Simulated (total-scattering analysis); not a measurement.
# Pair function of liquid Al

Liquid Al at 1240 K, in a periodic box of 500 atoms; classical molecular dynamics, MEAM Al-Si-Mg-Cu-Fe potential (Jelinek et al., Phys. Rev. B 85, 245102 (2012)). The density is 2.34 g/cm³. All curves are averages over 5.2 ps.

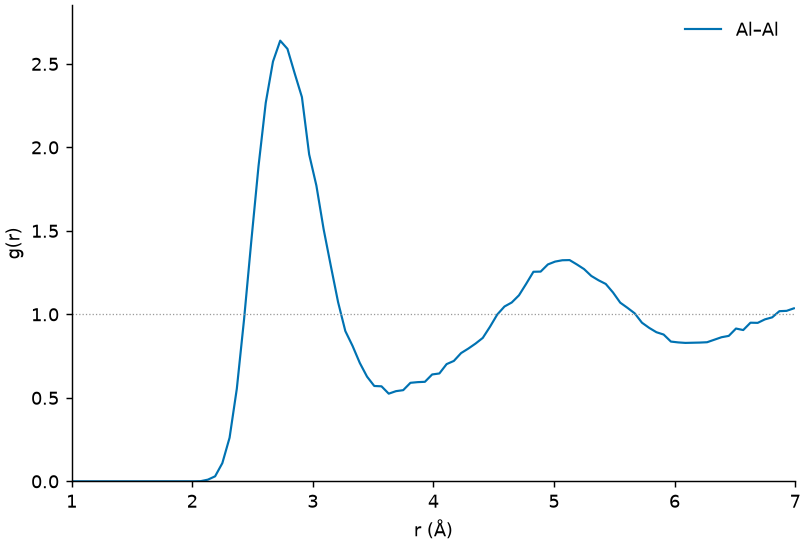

The Al–Al curve has its first peak at 2.74 Å and its first minimum at 3.68 Å. Counting up to there gives 10.76 Al atoms around each Al. g(r) doesn't fall to zero there (it stays at 0.54), so the count depends somewhat on where the shell is taken to end. At larger r the curves settle towards 1, since the order is only local.

Unless a measurement is named, the values are calculated.

Measured cost: 6.7 min on 1 thread of AMD EPYC 9R14 (Zen 4), shared host (LAMMPS, dynamics of 58001 steps in all, Al, 500 atoms).
